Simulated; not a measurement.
# Atoms in Ca₂Si

Ca₂Si in the cubic space group Fm3̄m, a = 7.090 Å. Cell and atoms were relaxed with PBEsol.

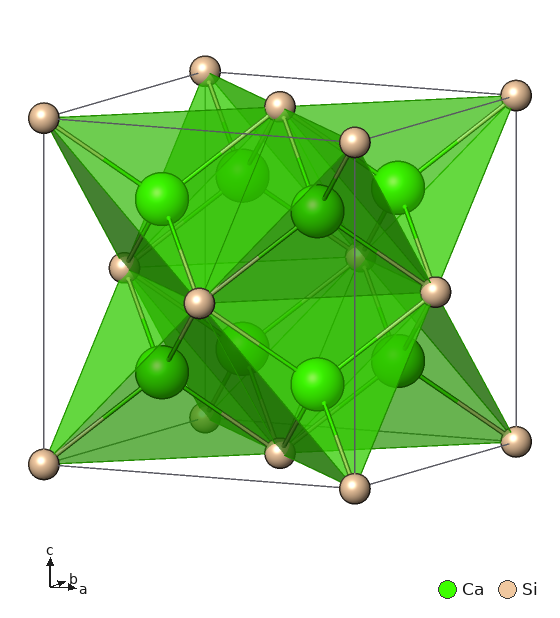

The Ca atoms sit inside the shaded polyhedra. Thin lines mark the conventional cell.

Each Ca has four Si neighbours, 3.07 Å away, at the corners of a regular tetrahedron. The CaSi₄ tetrahedra share edges and corners with one another. Each Si is bound to eight Ca. Taken together, the bonds run through the whole crystal in three dimensions.

With 4 formula units in a cell of 356.4 Å³ the density is 2.02 g/cm³. The run says nothing on whether this crystal structure is the stable one.

Cost of the run (cell relaxation, PBEsol, Ca2Si, 3 atoms, k-mesh 7×7×7, cutoff 420 eV): 7.5 s of wall time on 1 thread of AMD EPYC 7R43 (Zen 3), shared host.
